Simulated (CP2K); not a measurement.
# N2 (nitrogen) at PM3

What is the vertical ionisation energy of N2 (nitrogen) at PM3? 

The calculation is run with CP2K 2026.2.

4 further runs of the same task are left out: 2 that didn't finish, 2 set aside as unsound or not needed.

**The experiment to reproduce.**

From NIST CCCBDB, for the gas: vertical ionisation energy 15.58 eV.

The results are compared with them further down.

## (1) The molecule

N2: 2 atoms, total charge 0, spin state singlet. SMILES: `N#N`. The coordinates come from a PBE0-D4/def2-TZVP relaxation.

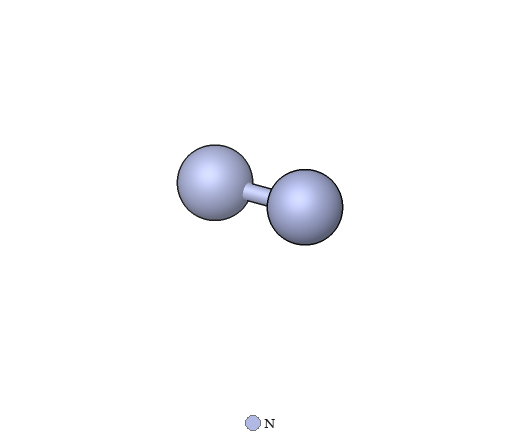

The structure, seen from a chosen angle (nitrogen light blue).

## (2) A single-point energy at PM3

Contents of qs.inp:

```
&GLOBAL
  PROJECT_NAME qs
  RUN_TYPE ENERGY
  PRINT_LEVEL MEDIUM
&END GLOBAL

&FORCE_EVAL
  METHOD Quickstep
  &DFT
    &QS
      METHOD PM3
      EPS_DEFAULT 1.0E-10
      &SE
        &COULOMB
          CUTOFF [angstrom] 50
          RC_RANGE [angstrom] 0
        &END COULOMB
        &EXCHANGE
          CUTOFF [angstrom] 50
          RC_RANGE [angstrom] 0
        &END EXCHANGE
      &END SE
    &END QS
    &POISSON
      PERIODIC NONE
      POISSON_SOLVER ANALYTIC
    &END POISSON
    &SCF
      SCF_GUESS ATOMIC
      EPS_SCF 1.0E-07
      MAX_SCF 150
      ADDED_MOS 2
      &DIAGONALIZATION
        ALGORITHM STANDARD
      &END DIAGONALIZATION
      &MIXING
        METHOD DIRECT_P_MIXING
        ALPHA 0.4
      &END MIXING
    &END SCF
    &PRINT
      &MOMENTS
        PERIODIC F
        REFERENCE COM
        MAX_MOMENT 1
      &END MOMENTS
      &MO ON
        ENERGIES T
        OCCUPATION_NUMBERS T
        NDIGITS 6
        &EACH
          QS_SCF 0
        &END EACH
        ADD_LAST NUMERIC
      &END MO
      &HIRSHFELD OFF
      &END HIRSHFELD
    &END PRINT
  &END DFT
  &SUBSYS
    &CELL
      ABC 8.9 8.3 8.5
      PERIODIC NONE
    &END CELL
    &COORD
      UNIT bohr
      N      0.8796675    -0.2840258     0.4531563
      N     -0.8796675     0.2840258    -0.4531563
    &END COORD
    &TOPOLOGY
      &CENTER_COORDINATES
      &END CENTER_COORDINATES
    &END TOPOLOGY
  &END SUBSYS
&END FORCE_EVAL
```

The run is started by

```sh
$ OMP_NUM_THREADS=1 cp2k.psmp -i qs.inp > qs.out 2>&1
```

Output:

```text
CP2K| version string:                                       CP2K version 2026.2
[...]
 GLOBAL| Method name                                                        CP2K
[...]
 GLOBAL| Run type                                                         ENERGY
[...]
                             - Atoms:                                          2
[...]
                             - Spherical basis functions:                      8
[...]
 Number of electrons:                                                         10
[...]
     1 P_Mix/Diag. 0.40E+00    0.0     0.85880995        -9.5581205577 -9.56E+00
[...]
    12 DIIS/Diag.  0.15E-07    0.0     0.00000002       -11.9163381167 -2.41E-08
  *** SCF run converged in    12 steps ***
  Core-core repulsion energy [eV]:                            241.90574055100038
  Core Hamiltonian energy [eV]:                              -519.87607616109392
  Two-electron integral energy [eV]:                          -92.57943009713978
  Electronic energy [eV]:                                    -566.16579120966389
  Total energy [eV]:                                         -324.26005065866349
  Atomic reference energy [eV]:                               325.02783778162808
  Heat of formation [kcal/mol]:                                17.70559307665250
[...]
 SE_DIPOLE| Moment [Debye]          0.00000000      -0.00000000       0.00000000
 SE_DIPOLE| Derivative [a.u.]       0.00000000       0.00000000       0.00000000
 ENERGY| Total FORCE_EVAL ( QS ) energy [hartree]            -11.916338116723029
[...]
```

Wall time 0.88 s (1 thread of Intel Xeon Platinum 8488C (Sapphire Rapids), shared host); peak memory 0.19 GiB.

## (3) The doublet cation at the same level

Contents of job.inp:

```
&GLOBAL
    PROJECT_NAME job
    RUN_TYPE ENERGY
    PRINT_LEVEL MEDIUM
&END GLOBAL

&FORCE_EVAL
    METHOD Quickstep
    &DFT
        CHARGE 1
        MULTIPLICITY 2
        SPIN_POLARIZED T
        &QS
            METHOD PM3
            EPS_DEFAULT 1.0E-10
            &SE
                &COULOMB
                    CUTOFF [angstrom] 50
                    RC_RANGE [angstrom] 0
                &END COULOMB
                &EXCHANGE
                    CUTOFF [angstrom] 50
                    RC_RANGE [angstrom] 0
                &END EXCHANGE
            &END SE
        &END QS
        &POISSON
            PERIODIC NONE
            POISSON_SOLVER ANALYTIC
        &END POISSON
        &SCF
            SCF_GUESS ATOMIC
            EPS_SCF 1.0E-07
            MAX_SCF 150
            ADDED_MOS 2
            &DIAGONALIZATION
                ALGORITHM STANDARD
            &END DIAGONALIZATION
            &MIXING
                METHOD DIRECT_P_MIXING
                ALPHA 0.4
            &END MIXING
        &END SCF
        # extra output
        &PRINT
            &MOMENTS
                PERIODIC F
                REFERENCE COM
                MAX_MOMENT 1
            &END MOMENTS
            &MO ON
                ENERGIES T
                OCCUPATION_NUMBERS T
                NDIGITS 6
                &EACH
                    QS_SCF 0
                &END EACH
                ADD_LAST NUMERIC
            &END MO
            &HIRSHFELD OFF
            &END HIRSHFELD
        &END PRINT
    &END DFT
    &SUBSYS
        &CELL
            ABC [angstrom] 8.9 8.3 8.5
            PERIODIC NONE
        &END CELL
        &COORD
            UNIT bohr
            N      0.8796675    -0.2840258     0.4531563
            N     -0.8796675     0.2840258    -0.4531563
        &END COORD
        &TOPOLOGY
            &CENTER_COORDINATES
            &END CENTER_COORDINATES
        &END TOPOLOGY
    &END SUBSYS
&END FORCE_EVAL
```

The run is started by

```sh
$ OMP_NUM_THREADS=1 cp2k.psmp job.inp > job.out
```

Output:

```text
CP2K| version string:                                       CP2K version 2026.2
[...]
 GLOBAL| Method name                                                        CP2K
[...]
 GLOBAL| Run type                                                         ENERGY
[...]
                             - Atoms:                                          2
[...]
                             - Spherical basis functions:                      8
[...]
 Number of electrons:                                                          5
[...]
     1 P_Mix/Diag. 0.40E+00    0.0     0.45806905        -9.0834977391 -9.08E+00
[...]
    12 DIIS/Diag.  0.85E-08    0.0     8.6674E-09       -11.4095507592 -1.21E-11
  *** SCF run converged in    12 steps ***
  Core-core repulsion energy [eV]:                            241.90574055100038
  Core Hamiltonian energy [eV]:                              -471.25123017134615
  Two-electron integral energy [eV]:                         -162.24835143622551
  Electronic energy [eV]:                                    -552.37540588945888
  Total energy [eV]:                                         -310.46966533845853
  Atomic reference energy [eV]:                               325.02783778162808
  Heat of formation [kcal/mol]:                               335.71945856973616
[...]
 SE_DIPOLE| Moment [Debye]         -0.00000000       0.00000000      -0.00000000
 SE_DIPOLE| Derivative [a.u.]       0.00000000       0.00000000       0.00000000
 ENERGY| Total FORCE_EVAL ( QS ) energy [hartree]            -11.409550759163398
[...]
```

It took 0.91 s on 1 thread of Intel Xeon Platinum 8488C (Sapphire Rapids), shared host; peak memory 0.19 GiB.

## (4) Results

At PM3:

| quantity | value |
| --- | --- |
| singlet N2: total energy | -11.91634 Eh |
| singlet N2: dipole moment | 0.00 D |
| singlet N2: HOMO energy | -13.80 eV |
| singlet N2: LUMO energy | 0.64 eV |
| singlet N2: HOMO–LUMO gap | 14.44 eV |
| singlet N2: heat of formation | 17.7 kcal/mol |
| doublet cation: total energy | -11.40955 Eh |
| doublet cation: HOMO energy (highest over α and β) | -21.79 eV |
| doublet cation: LUMO energy (lowest over α and β) | -13.78 eV |
| doublet cation: heat of formation | 335.7 kcal/mol |
| vertical ionisation energy (to the doublet cation) | 13.790 eV |

**Reading.** The vertical ionisation energy comes to 13.79 eV (318 kcal/mol). The measured vertical value is 15.58 eV (NIST CCCBDB): this level is 1.79 eV (11 %) too low.
